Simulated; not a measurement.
# Infrared spectrum of KBr from first principles

KBr, cubic, space group Fm3̄m (No. 225), a = 6.372 Å. Zone-centre modes computed with LDA by density-functional perturbation theory on 4 × 4 × 4 wavevectors, at the computed lattice constants. Each line is drawn with a width of 12 cm⁻¹, chosen for the plot; the lines are those of transverse modes, and the longitudinal ones of polar modes lie higher.

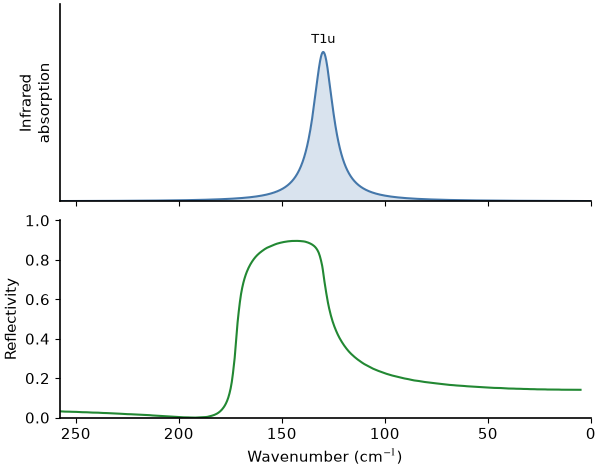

With two atoms in the primitive cell there are 3 optical modes. The two transverse ones lie at 129.9 cm⁻¹; the longitudinal one is lifted by its electric field. The vibrations raise the dielectric constant from 2.76 (electrons alone) to 4.84. By the Lyddane–Sachs–Teller relation the longitudinal partner of the single infrared mode then lies at 172 cm⁻¹. More than 80 % of the light is reflected from about 130 to 165 cm⁻¹: the reststrahlen band. The reflectivity treats each mode as an oscillator whose damping is assumed to be 2 % of its frequency.

Measured cost: 81 s on 4 threads of Intel Xeon Platinum 8375C at 2.90GHz (Ice Lake), shared host (DFPT phonons, LDA, KBr, 2 atoms, k-mesh 8×8×8, cutoff 420 eV, q-mesh 4×4×4).
